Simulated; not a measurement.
The site moment computed for EuZn2As2, space group P-3m1.

Computed with an electronic-structure code: PBE with U = 6 eV on Eu f; plane-wave spin-polarised DFT, collinear, default PAW files, self-consistent single point. Run with cutoff 420 eV, 10×5×6 k-mesh, Fermi-Dirac occupations, smearing width 0.15 eV, search for lower states off, initial order antiferro q=(0,1/2,0) +-, supercell matrix ([1, 0, 0], [0, 2, 0], [0, 0, 1]), start orbitals atoms, starting moments 7 -7 0 0 0 0 0 0 0 0 μB. Functional: PBE with U = 6 eV on Eu f. The state is antiferromagnetic and need not be the lowest. The cell is a computed entry of a database, at its computed volume; whether it is the phase that this substance takes at low temperature was not checked, so the results belong to this structure alone. The program's own search for lower states was off in the run that this rests on. The 4f shell is half filled, so it carries no orbital moment to first order.

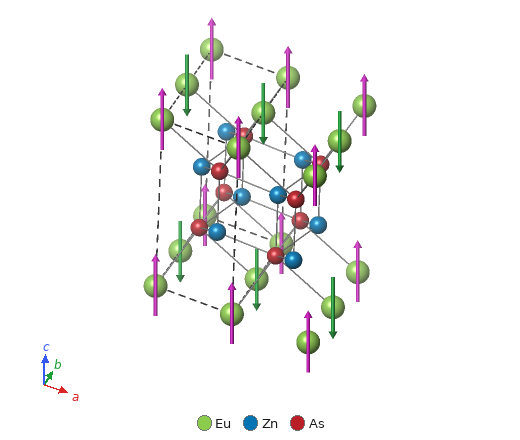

Site moment as arrows, the longest 6.89 μB. Up and down stand for the sign. Arrows give size and sign along the axis of quantisation, drawn up and down the page. The two directions have two colours. Bonds to atoms that aren't drawn are left out. 2×1×1 cells are drawn. Some periodic images of atoms are drawn too.

Q: Describe the result.

Of the site moment by atom, the largest in size is 6.89 μB, on Eu1. By Hund's rule a half-filled 4f shell holds seven parallel spins, so Eu carries about 7 μB. Opposed moments of equal size cancel, so the cell has no net moment. Symmetry leaves 3 kinds of site among the 10 atoms, and equivalent atoms carry values of equal size.

Site moment by atom:

```
atom  site moment (μB)
 Eu1              6.89
 Eu2             -6.89
 Zn3              0.00
 Zn4              0.00
 Zn5              0.00
 Zn6              0.00
 As7              0.00
 As8              0.00
 As9              0.00
As10              0.00
```

Run time: 70 s on 4 threads of Arm Neoverse V2, shared host (SCF, PBE+U, spin-polarised, EuZn2As2, 10 atoms, k-mesh 10×5×6, cutoff 420 eV).

[Logs and program files are shortened in this print: banners, set-up blocks, solver, clock and traceback lines can be left out without a mark of their own.]

[Logs are printed without paths, hosts, clocks, repeated set-up lines and the standing remarks that a program may print on its own settings, such as how far it seeks lower states.]

[Hosts, paths, dates, database ids (printed as entryN), source tags and the programs' standing remarks are cut or masked in the printed files.]

[Where a cell is said to come from a database of computed structures, the database is the Materials Project.]
